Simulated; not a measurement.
**The valence band of GdTiSi as photoemission sees it**

Aim: the valence spectrum of GdTiSi from He I to hard X-rays, and which orbitals make each feature.

Program: an electronic-structure code. Level of theory: DFT, PBEsol, plane-wave PAW, default files, scalar-relativistic, in the first sound run; inputs show where later runs differ. Results are calculated unless marked as measured.

### Step 1. The starting structure

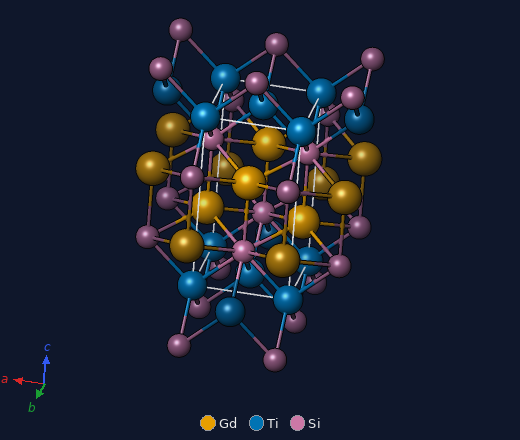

Start, viewed from a free direction; gadolinium orange, titanium blue, silicon pink. Some periodic images of atoms are drawn too.

Structure file:

```cif
data_structure
_symmetry_space_group_name_H-M 'P4/nmm:1'
_symmetry_Int_Tables_number 129
_cell_length_a 4.0460
_cell_length_b 4.0460
_cell_length_c 7.6400
_cell_angle_alpha 90.000
_cell_angle_beta 90.000
_cell_angle_gamma 90.000
_cell_volume 125.07
loop_
_atom_site_label
_atom_site_type_symbol
_atom_site_symmetry_multiplicity
_atom_site_Wyckoff_symbol
_atom_site_fract_x
_atom_site_fract_y
_atom_site_fract_z
_atom_site_occupancy
Gd1 Gd 2 c 0.00000 0.50000 0.34900 1
Ti1 Ti 2 a 0.50000 0.50000 0.00000 1
Si1 Si 2 c 0.00000 0.50000 0.75600 1
```

### Step 2. The base run

First the ground state, then the DOS by atom and shell, which the cross sections turn into spectra. The DOS is taken on a denser mesh than the density.

The input, input.yaml:

```yaml
crystal:
  lattice:
    - [4.046, 0.0, 0.0]
    - [0.0, 4.046, 0.0]
    - [0.0, 0.0, 7.64]
  atoms:
    - { symbol: Gd, position: [0.0, 0.5, 0.349], spin: 7.0 }
    - { symbol: Gd, position: [0.5, 0.0, 0.651], spin: 7.0 }
    - { symbol: Ti, position: [0.5, 0.5, 0.0], spin: 1.0 }
    - { symbol: Ti, position: [0.0, 0.0, 0.0], spin: 1.0 }
    - { symbol: Si, position: [0.0, 0.5, 0.756] }
    - { symbol: Si, position: [0.5, 0.0, 0.244] }
magnetization:
  spin_polarized: true
kpoints:
  mp_grid: { grid: [8, 8, 6] }
  band_path:
    path:
      - [[0.0, 0.0, 0.0], [0.0, 0.5, 0.0], [0.5, 0.5, 0.0], [0.0, 0.0, 0.0], [0.0, 0.0, 0.5], [0.0, 0.5, 0.5], [0.5, 0.5, 0.5], [0.0, 0.0, 0.5]]
      - [[0.0, 0.5, 0.0], [0.0, 0.5, 0.5]]
      - [[0.5, 0.5, 0.0], [0.5, 0.5, 0.5]]
    npoints: 10
scf:
  occupations: { method: fermi_dirac, width: 0.05 }
  n_extra_bands: 16
hamiltonian:
  xc: pbesol
  pseudopotentials: { kind: paw }
output:
  forces: true
  stress: true
  dos:
    projected: true
    de: 0.05
    e_range: [-30, 12]
    nscf_kmesh: { grid: [14, 14, 8] }
  fatbands: true
  write_density: true
  write_potential: true
  elf: true
  volumetric_format: npy
```

Run with:

```
> dft run input.yaml --threads 4 --pin off --max-ram 8192MiB --backend cpu --events-out ev --progress --plain --runs-dir out
```

Numbers of over 12 decimals in the logs are rounded to 6 here.

What it wrote:

```text
Warning: the band count 50 (scf.n_extra_bands) hosts the net moment |M| = 16.0000 μB (N_el = 68) but caps the reachable moment at 2·n_bands − N_el = 32.0000 μB, below the 51 bands that the automatic rule leaves for it — a moment growing past the seed, or the majority channel's smearing tail, pins there with fewer empty majority states than that count leaves; raise or omit scf.n_extra_bands unless the cap is intended
Gd: projections on atomic orbitals take those of the free atom [Kr 4d10] 4f7 5s2 5p6 5d1 6s2, of charge +0.00 (hamiltonian.pseudopotentials.projection_atoms); the dataset's partial waves leave at most 2.5e-4 of an orbital's norm unspanned inside its sphere
scf.n_extra_bands = 16 over 34 filled bands (N_el = 68.0): the run solves 50 bands
Engine: dft, aarch64-unknown-linux-gnu
Pseudopotentials: kind: paw
Pseudopotential: Gd, paw, valence charge 18, recommended cutoff 420 eV (normal), Gd.paw
Pseudopotential: Ti, paw, valence charge 12, recommended cutoff 420 eV (normal), Ti.paw
Pseudopotential: Si, paw, valence charge 4, recommended cutoff 420 eV (normal), Si.paw
Functional definition: PBEsol
  exchange = pbesol_x
  correlation = pbesol_c
Crystal: 6 atoms, lattice volume = 125.068 Å³
Basis set: ecut = 420 eV, 2457 PW (Γ), exchange–correlation on 60×60×108 points (8 copies of the dense FFT grid, shifted against one another)
Bands: 50, of which v1, the nominal top of the filled ones, is band 34 counted from 1 (33 counted from 0)
Symmetry: 16 space group operations
Space group: P4/nmm (ITA 129), of the structure as read, at distance tolerance 5.0e-5 Å
Magnetic group: BNS 129.411 (UNI 1071), of the structure as read, at distance tolerance 5.0e-5 Å
k-points: 60 of 384
Non-local potential: Gd, projectors of the file, l = 0: 3, l = 1: 2, l = 2: 2, l = 3: 3
Non-local potential: Ti, projectors of the file, l = 0: 3, l = 1: 2, l = 2: 3, l = 3: 1
Non-local potential: Si, projectors of the file, l = 0: 2, l = 1: 2, l = 2: 2
PAW form: soft (Blöchl's): semilocal exchange-correlation on the pseudo side does not see the compensation charge
PAW frozen core: Gd, regenerated for the run's functional, and the local potential with it (the file was generated under x = pbe(κ = 0.804, μ = 0.219515), c = pbe(β = 0.066725))
PAW frozen core: Ti, regenerated for the run's functional, and the local potential with it (the file was generated under x = pbe(κ = 0.804, μ = 0.219515), c = pbe(β = 0.066725))
PAW frozen core: Si, regenerated for the run's functional, and the local potential with it (the file was generated under x = pbe(κ = 0.804, μ = 0.219515), c = pbe(β = 0.066725))
PAW one-centre angular grid: Gd, 590 points (default); XC on 64 Gauss nodes
PAW one-centre angular grid: Ti, 590 points (default); XC on 64 Gauss nodes
PAW one-centre angular grid: Si, 110 points (default); XC on 64 Gauss nodes
Initial density: superposition of atomic densities (chi_scale 0.1, normalization cell)
Starting moments: Σ|m| = 16 μB on 4 of 6 sites
Initial wavefunctions: pseudopotential atomic-orbital guess
Functional: x = pbesol(κ = 0.804, μ = 0.123457), c = pbesol(β = 0.046)
SCF iter   1: F=—  HF=-24651.428293 eV  |F-HF|=—  |Δ(HF+E_count)|=         —  Δρ=3.72e-2 (↑3.72e-2 ↓3.40e-2)  dr2=6.26e0  dr2_m=8.27e-1  M=14.523 μB ∫|m|=14.671 μB  β_m=0.30  ethr=3.10e-3  ⟨swp⟩=6.7  Hψ=25674  notcnv=0
Mixer restart at iter 1: flushing history
preconditioner: auto → Kerker (q_TF=auto, 2.465 Å⁻¹)  [metal: Δε(μ)=0.002 eV  Ē_g=8.943 eV  σ=0.050 eV  W_gap=0.01  n_scr=36 (ndim 8)  ℏωp=23.0 eV  f_vac=0.000  D(μ)=6.57/eV (n_scr^D=54)]
spin=Collinear: Kerker preconditioning applied to the charge; magnetization (m = ρ↑ − ρ↓) channel mixes plain (no charge-response kernel on spin).
SCF iter   2: F=—  HF=-24650.883503 eV  |F-HF|=—  |Δ(HF+E_count)|=   5.45e-1  Δρ=2.83e-2 (↑2.46e-2 ↓2.83e-2)  dr2=4.26e0  dr2_m=5.13e-1  M=14.558 μB ∫|m|=14.700 μB  β_m=0.65  ethr=3.10e-3  ⟨swp⟩=3.0  Hψ=10378  notcnv=0  defer=189
SCF iter   3: F=—  HF=-24650.737367 eV  |F-HF|=—  |Δ(HF+E_count)|=   1.46e-1  Δρ=1.16e-2 (↑6.11e-3 ↓1.16e-2)  dr2=1.06e0  dr2_m=3.37e-2  M=14.646 μB ∫|m|=14.797 μB  β_m=0.67  ethr=3.10e-3  ⟨swp⟩=3.0  Hψ=11001  notcnv=0  defer=188
SCF iter   4: F=—  HF=-24650.627684 eV  |F-HF|=—  |Δ(HF+E_count)|=   1.10e-1  Δρ=7.02e-3 (↑7.02e-3 ↓2.89e-3)  dr2=8.73e-2  dr2_m=1.34e-2  M=14.606 μB ∫|m|=15.111 μB  β_m=0.57  ethr=1.57e-3  ⟨swp⟩=3.3  Hψ=13687  notcnv=0  defer=210
SCF iter   5: F=—  HF=-24650.682675 eV  |F-HF|=—  |Δ(HF+E_count)|=   5.50e-2  Δρ=5.16e-3 (↑5.16e-3 ↓2.06e-3)  dr2=4.14e-2  dr2_m=1.32e-2  M=14.512 μB ∫|m|=15.277 μB  β_m=0.79  ethr=1.28e-4  ⟨swp⟩=3.4  Hψ=12632  notcnv=0  defer=208
SCF iter   6: F=—  HF=-24650.743538 eV  |F-HF|=—  |Δ(HF+E_count)|=   6.09e-2  Δρ=4.70e-3 (↑4.70e-3 ↓2.92e-3)  dr2=2.01e-2  dr2_m=1.65e-2  M=14.302 μB ∫|m|=15.543 μB  β_m=0.58  ethr=6.09e-5  ⟨swp⟩=3.2  Hψ=10163  notcnv=0  defer=208
SCF iter   7: F=—  HF=-24650.757613 eV  |F-HF|=—  |Δ(HF+E_count)|=   1.41e-2  Δρ=1.56e-3 (↑5.43e-4 ↓1.56e-3)  dr2=7.39e-3  dr2_m=7.01e-4  M=13.997 μB ∫|m|=15.957 μB  β_m=0.83  ethr=2.95e-5  ⟨swp⟩=2.5  Hψ=12280  notcnv=0  defer=198
SCF iter   8: F=—  HF=-24650.757418 eV  |F-HF|=—  |Δ(HF+E_count)|=   1.95e-4  Δρ=2.99e-4 (↑2.18e-4 ↓2.99e-4)  dr2=5.97e-4  dr2_m=3.92e-5  M=13.958 μB ∫|m|=16.025 μB  β_m=0.81  ethr=1.09e-5  ⟨swp⟩=2.1  Hψ=9822  notcnv=0  defer=192
SCF iter   9: F=—  HF=-24650.757422 eV  |F-HF|=—  |Δ(HF+E_count)|=   3.37e-6  Δρ=1.41e-4 (↑1.41e-4 ↓7.73e-5)  dr2=2.79e-5  dr2_m=1.00e-5  M=13.963 μB ∫|m|=16.022 μB  β_m=0.90  ethr=8.77e-7  ⟨swp⟩=2.4  Hψ=8634  notcnv=0  defer=192
[...]
SCF iter  18: F=—  HF=-24650.756543 eV  |F-HF|=—  |Δ(HF+E_count)|=   4.00e-3  Δρ=1.55e-3 (↑1.42e-3 ↓1.55e-3)  dr2=2.34e-4  dr2_m=2.49e-3  M=14.036 μB ∫|m|=15.926 μB  β_m=0.63  ethr=1.46e-7  ⟨swp⟩=3.1  Hψ=13974  notcnv=0  defer=188
SCF iter  19: F=—  HF=-24650.757355 eV  |F-HF|=—  |Δ(HF+E_count)|=   8.13e-4  Δρ=1.91e-3 (↑1.81e-3 ↓1.91e-3)  dr2=4.85e-4  dr2_m=3.92e-3  M=13.886 μB ∫|m|=16.099 μB  β_m=0.81  ethr=1.46e-7  ⟨swp⟩=3.8  Hψ=15847  notcnv=0  defer=195
SCF iter  20: F=—  HF=-24650.757427 eV  |F-HF|=—  |Δ(HF+E_count)|=   7.19e-5  Δρ=8.30e-5 (↑8.09e-5 ↓8.30e-5)  dr2=3.47e-5  dr2_m=3.29e-6  M=13.955 μB ∫|m|=16.024 μB  β_m=0.91  ethr=1.46e-7  ⟨swp⟩=3.0  Hψ=12100  notcnv=0  defer=192
SCF iter  21: F=—  HF=-24650.757434 eV  |F-HF|=—  |Δ(HF+E_count)|=   6.71e-6  Δρ=5.00e-5 (↑2.61e-5 ↓5.00e-5)  dr2=5.70e-6  dr2_m=8.04e-7  M=13.957 μB ∫|m|=16.025 μB  β_m=0.95  ethr=5.11e-8  ⟨swp⟩=2.0  Hψ=6846  notcnv=0  defer=192
SCF iter  22: F=—  HF=-24650.757435 eV  |F-HF|=—  |Δ(HF+E_count)|=         —  Δρ=5.76e-5 (↑5.76e-5 ↓5.16e-5)  dr2=4.70e-7  dr2_m=3.28e-6  M=13.959 μB ∫|m|=16.025 μB  ethr=8.39e-9  ⟨swp⟩=2.0  Hψ=9696  notcnv=0  defer=192
Mixer restart at iter 22: flushing history
SCF iter  23: F=—  HF=-24650.757435 eV  |F-HF|=—  |Δ(HF+E_count)|=         —  Δρ=8.70e-6 (↑4.84e-6 ↓8.70e-6)  dr2=3.58e-7  dr2_m=3.39e-8  M=13.957 μB ∫|m|=16.029 μB  β_m=0.95  ethr=1.35e-8  ⟨swp⟩=7.7  Hψ=14688  notcnv=0  defer=187
SCF iter  24: F=—  HF=-24650.757435 eV  |F-HF|=—  |Δ(HF+E_count)|=   1.90e-8  Δρ=4.44e-6 (↑4.44e-6 ↓2.69e-6)  dr2=8.61e-8  dr2_m=6.56e-9  M=13.957 μB ∫|m|=16.029 μB  β_m=0.97  ethr=5.26e-10  ⟨swp⟩=2.1  Hψ=9975  notcnv=0  defer=186
SCF iter  25: F=—  HF=-24650.757436 eV  |F-HF|=—  |Δ(HF+E_count)|=   2.73e-8  Δρ=4.40e-6 (↑3.85e-6 ↓4.40e-6)  dr2=1.21e-7  dr2_m=7.39e-10  M=13.957 μB ∫|m|=16.028 μB  β_m=0.74  ethr=1.27e-10  ⟨swp⟩=2.0  Hψ=9872  notcnv=0  defer=186
SCF iter  26: F=-24650.757435 eV  HF=-24650.757435 eV  |F-HF|=8.10e-9  |Δ(HF+E_count)|=   3.70e-8  Δρ=1.03e-6 (↑1.03e-6 ↓8.32e-7)  dr2=8.31e-9  dr2_m=2.40e-10  M=13.957 μB ∫|m|=16.028 μB  ethr=1.27e-10  ⟨swp⟩=12.9  Hψ=39115  notcnv=0
SCF 1 converged in 26 iterations: F = -24650.757435 eV  dr2 = 8.31e-9
  greatest PAW one-centre occupation: 0.999 electrons in one spin orbital (limit 2), on the Ti atom at site 3 (counted from 0), in its partial waves of l = 0
NSCF: frozen V_eff on 93 k-points
NSCF: frozen V_eff on 180 k-points
SCF converged after 26 iterations
Magnetization: 13.9568 μB (40.9784 up, 27.0216 down)
Absolute magnetization: 16.0288 μB (∫|ρ↑−ρ↓|, with the PAW one-centre terms)
Spin contamination: 0.8726 ħ² per cell (⟨S²⟩ above its minimum at these occupations)
Per-site moments (μB) at R_I (Å): [(7.107346, 1.225658), (7.107346, 1.225658), (-0.385485, 1.134759), (-0.385485, 1.134759), (-0.030977, 1.134759), (-0.030977, 1.134759)]
Free energy (F): -24650.757435 eV
Harris-Foulkes:  -24650.757435 eV  (|F-HF|=8.10e-9)
Internal energy: -24650.718596 eV  (E = F + TS)
E sigma→0 (E₀):  -24650.738016 eV
Entropy (-TS):   -0.038839 eV (-6.473 meV/atom)
Fermi energy:    12.047616 eV
--- Per-component energies (eV) ---
  E_band       = -335.246059
  E_kinetic    = 1434.714624
  E_local      = -6164.836437  (includes V_loc(G=0)·N_el)
  E_nonlocal   = 651.112358
  E_hartree    = 2571.873460
  E_xc         = -768.558866
  E_vxc        = -844.708364  (∫ρ·V_xc dr)
  E_paw        = -15735.004318  (= ΣΔE_a)
  E_vpaw       = -555.277653  (= ΣTr[D̂ρ^β])
  E_aug_tail   = 0.000226  (compensation charges beyond the density's cutoff)
  E_ewald      = -6641.683875
  E_core_change = 1.664232  (= ΣΔE_core)
  E_smearing   = -0.038839  (= −TS)
  E_closure    = -0.000000  (closes the sum)
  Σ components = -24650.757435   (vs F -24650.757435, Δ=0.00e0)
--- Forces (eV/Å), atoms counted from 1 ---
  atom   1  Gd     0.00000000     0.00000000    -0.16306338
  atom   2  Gd     0.00000000     0.00000000     0.16306338
  atom   3  Ti     0.00000000     0.00000000     0.00000000
  atom   4  Ti     0.00000000     0.00000000     0.00000000
  atom   5  Si     0.00000000     0.00000000     0.69890882
  atom   6  Si     0.00000000     0.00000000    -0.69890882
  max |Σ_I F_I| component: 0.00e0 eV/Å
--- Stress (GPa, compression-positive) ---
       -3.551437       0.000000       0.000000
        0.000000      -3.551437       0.000000
        0.000000       0.000000      -3.415465
  P = ⅓ Tr σ = -3.5061 GPa (-35.061 kbar)
--- Band table (eV; the first three rows and the last of 120) ---
  k-point 0 ↑: bands = [... 30 lower, 7.9687, 7.9800, 8.1007, 9.7957, 10.5820, 10.5820, 10.6660, 11.0621, ... 12 higher]
  k-point 1 ↑: bands = [... 30 lower, 7.9691, 7.9793, 8.1050, 9.6078, 10.6042, 10.6042, 10.7307, 11.1872, ... 12 higher]
  k-point 2 ↑: bands = [... 30 lower, 7.9701, 7.9780, 8.1746, 9.2346, 10.6528, 10.6528, 10.9019, 11.4968, ... 12 higher]
  k-point 59 ↓: bands = [... 30 lower, 13.0182, 13.0182, 13.1223, 13.1223, 13.1407, 13.1407, 13.1491, 13.1491, ... 12 higher]
```

The job ended after 64 s (4 threads of Arm Neoverse V2, shared host; peak memory 1.3 GiB; 4.1 min of CPU time).

This step gave:

```
free energy                                    : -24650.7574 eV
energy at zero smearing                        : -24650.7380 eV
smearing term TS                               : 0.03884 eV
Fermi energy                                   : 12.05 eV
magnetization                                  : 13.96 μB
absolute magnetization                         : 16.03 μB
site moments                                   : 7.107, 7.107, -0.3855, -0.3855, -0.03098, -0.03098 μB
symmetry operations                            : 16
pressure                                       : -3.506 GPa
zero of energy                                 : Fermi level
share of occupied states in no projected shell : 0.0069 of the occupied states in the window
DOS at the Fermi level                         : 4.625 states/eV/cell
```

The electronic bands at the labelled points (eV, zero at the Fermi level; # counts the bands kept):

```
    point  up #24  up #25  up #26  up #27  down #10  down #11  down #12  down #13
        Γ    0.01    0.15    0.15    0.57     -0.11     -0.04     -0.04      0.72
        X   -0.48    0.24    0.24    0.66     -0.46      0.31      0.31      0.45
        M   -0.43   -0.36   -0.36    0.30     -0.33     -0.30     -0.30      0.82
        Γ    0.01    0.15    0.15    0.57     -0.11     -0.04     -0.04      0.72
        Z   -0.30   -0.11   -0.11    0.33     -0.27     -0.18     -0.08     -0.02
        R   -0.53    0.57    0.57    1.03     -0.25      0.35      0.35      0.69
        A   -0.57   -0.34   -0.34    0.17     -0.55     -0.33     -0.33      0.80
        Z   -0.30   -0.11   -0.11    0.33     -0.27     -0.18     -0.08     -0.02
jump to X   -0.48    0.24    0.24    0.66     -0.46      0.31      0.31      0.45
        R   -0.53    0.57    0.57    1.03     -0.25      0.35      0.35      0.69
jump to M   -0.43   -0.36   -0.36    0.30     -0.33     -0.30     -0.30      0.82
        A   -0.57   -0.34   -0.34    0.17     -0.55     -0.33     -0.33      0.80
```

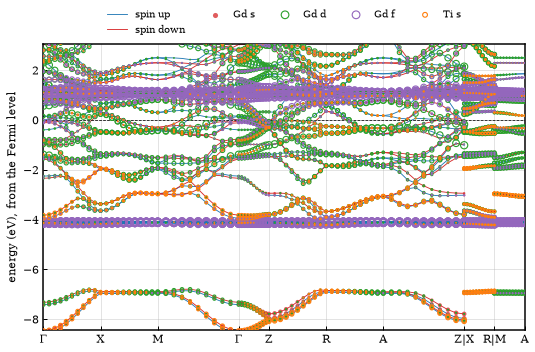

Electronic bands along the path; the two colours are the two spins; dots are coloured as in the legend, and their area grows with the weight.

The DOS has structure finer than the step of the table below, so its rows give means over 1 eV, whole bins alone (the curve runs from -23.6 to 1.77 eV). Peaks (eV: height): total -21.9: 21.1, -19.5: 21.1, -4.1: 126, 1.1: 47.0; Gd 4f -4.1: 125, 1.1: 42.4; Ti 3d -6.9: 0.824, -1.5: 3.22, -0.5: 6.20, 0.7: 3.40; Si 3p -3.3: 1.87, -1.4: 6.08, -0.4: 1.26; Gd 5d -6.9: 2.00, -1.5: 2.32, -0.4: 3.41, 0.7: 3.16.

* holds the states left over by the projection beside any projected weight of its own, shared among the starred shells. Table of DOS by E, zero at the Fermi level; means over each step; 7 of 11 lines; values in states/eV/cell:

```
E (eV)    total    Gd 4f    Ti 3d    Si 3p    Gd 5d    Si 3s    Ti 4s
   -23        0        0        0        0        0        0        0
   -22     6.00   1.7e-4  0.00733   0.0606   0.0221   0.0127   0.0117
   -21        0        0        0        0        0        0        0
   -20     5.21   1.9e-4  0.00846   0.0758   0.0255   0.0185   0.0144
   -19    0.793        0  0.00139  0.00448  0.00212   7.0e-4  0.00170
   -18        0        0        0        0        0        0        0
   -17        0        0        0        0        0        0        0
   -16        0        0        0        0        0        0        0
   -15        0        0        0        0        0        0        0
   -14        0        0        0        0        0        0        0
   -13        0        0        0        0        0        0        0
   -12        0        0        0        0        0        0        0
   -11        0        0        0        0        0        0        0
   -10        0        0        0        0        0        0        0
    -9  0.00579        0   1.9e-5   1.6e-5   3.2e-5  0.00219  0.00163
    -8    0.779  0.00193   0.0119   0.0126   0.0320    0.359    0.187
    -7     3.22   0.0171    0.204   0.0391    0.466     1.98    0.236
    -6        0        0        0        0        0        0        0
    -5        0        0        0        0        0        0        0
    -4     14.7     13.9   0.0761    0.351    0.160   0.0207    0.113
    -3     3.25   0.0663    0.491     1.33    0.529   0.0919    0.411
    -2     5.18   0.0655     1.15     2.45     1.03   0.0479    0.169
    -1     4.51   0.0693     1.60     1.43     1.10   0.0218   0.0650
     0     6.74    0.210     3.57    0.623     1.78   0.0384    0.112
     1     17.7     12.9     2.43    0.251     1.70   0.0228   0.0598
```

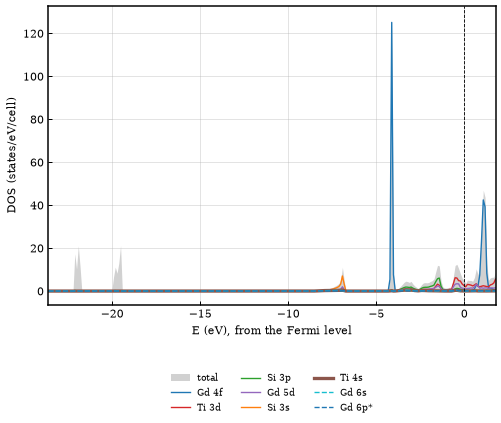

DOS, plotted against E.

Simulated valence spectra by photon energy, shown to 13 eV, since a deeper line would dwarf them at some energies; the 100 % can be that line's tail at the edge; this run's widths, added to any smearing of the DOS itself: Gaussian 0.15 eV, Lorentzian 0.1 eV plus 0.08 an eV of depth. The intensity by binding energy, zero at the Fermi level; values in % of the maximum within 13 eV:

```
binding energy (eV)  21.2 eV  150 eV  1486.7 eV  9251.7 eV
                  0     32.1    4.65       2.63       17.2
                  2     27.2    4.40       3.65       24.8
                  4     15.2    82.3       82.3       84.9
                  6     1.93    1.67       1.96       11.1
                  8     2.39   0.781       1.37       21.7
                 10    0.283   0.194      0.361       6.66
                 12        -   0.107      0.318       8.47
```

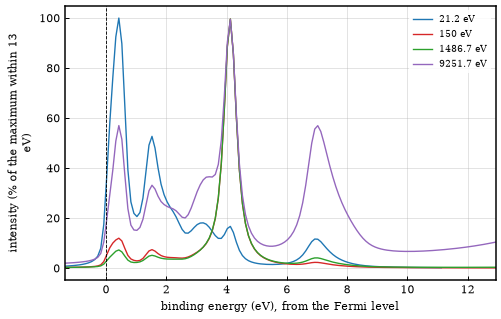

Intensity, plotted against binding energy.

Maxima picked by a test of local sharpness, so broad peaks and shoulders can be missing; peaks within 0.45 eV of a curve's cut are left out. Valence peaks, by row:

```
photon energy (eV)  binding energy (eV)  height (% of the maximum within 13 eV)  main shell  its share (%)
              21.2                 6.95                                   11.74       Gd 5d          65.94
              21.2                  4.1                                   16.87       Gd 4f          77.27
              21.2                  3.2                                   18.13       Gd 5d          62.34
              21.2                  1.5                                   52.95       Gd 5d          58.06
              21.2                  0.4                                     100       Gd 5d          53.18
               150                  4.1                                     100       Gd 4f           99.6
               150                  1.5                                   7.409       Ti 3d          55.16
               150                 0.45                                   11.98       Ti 3d          83.47
              1487                21.95                                   10.82       Gd 5p          99.52
              1487                 19.7                                   11.77       Gd 5p          99.41
              1487                 6.95                                   4.106       Si 3s          58.56
              1487                  4.1                                     100       Gd 4f          99.49
              1487                  1.5                                   5.123       Gd 5d          52.53
              1487                  0.4                                   7.282       Gd 5d          63.92
              9252                21.95                                   410.7       Gd 5p          99.87
              9252                 19.7                                   446.3       Gd 5p          99.84
              9252                    7                                   57.12       Si 3s          69.19
              9252                  4.1                                     100       Gd 4f          90.96
              9252                 1.55                                   33.12       Gd 5d          67.52
              9252                 0.45                                   57.16       Gd 5d          67.78
```

[end of part 1 of 5]

[Logs are printed without paths, hosts, clocks, repeated set-up lines and the standing remarks that a program may print on its own settings, such as how far it seeks lower states.]

[Hosts, paths, dates, database ids (printed as entryN), source tags and the programs' standing remarks are cut or masked in the printed files.]

[Maps of the electrostatic potential energy from the program leave out the sawtooth potential of an applied field or a dipole correction, so their vacuum need not be flat; work functions include it.]

[Peak lists hold at most the 14 tallest peaks of each spectrum; further lines can be left out.]
